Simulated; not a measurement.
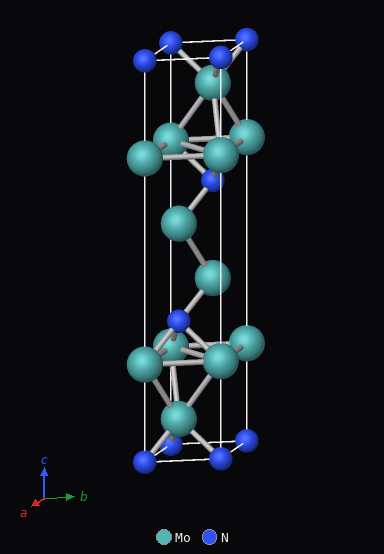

Crystal structure, ball-and-stick style, seen slightly off an axis. The frame is the conventional unit cell; atoms at its boundary are shown with their periodic copies.

Mo2N, space group R-3m (No. 166), a = 2.64 Å, b = 2.64 Å, c = 14.18 Å, α = 90.00°, β = 90.00°, γ = 120.00°.

Method used: unnamed code, DFT PBEsol, scalar-relativistic, plane waves, PAW. It ran with wavefunction cutoff 420 eV, k-points about 0.15 Å⁻¹ apart, Gaussian smearing of 0.15 eV, no spin polarisation.

Predict the gap.

Answer. A metal: bands cross the Fermi level.

Which way would the volume go on relaxing?

Answer. The computed pressure is 109.5 GPa (compressed: it would expand). The stress isn't hydrostatic: its largest component is 115.1 GPa.

The structure was taken from a structure listed in the Materials Project. The cell was then strained or its atoms displaced on purpose. It went into a calculation with the program.

At this level of theory the run's own cell isn't at rest (compressed, at 110 GPa and forces up to 1.7 eV/Å), so its distances can differ from those at equilibrium, the more so the softer the solid.

Run time: the PBEsol single point behind this (3 atoms in its input) took 4.1 s of wall time on 2 threads of Intel Xeon 6975P-C (Granite Rapids), with a peak memory of 0.57 GiB. The host was shared, so the time is rough. The program was a development build.
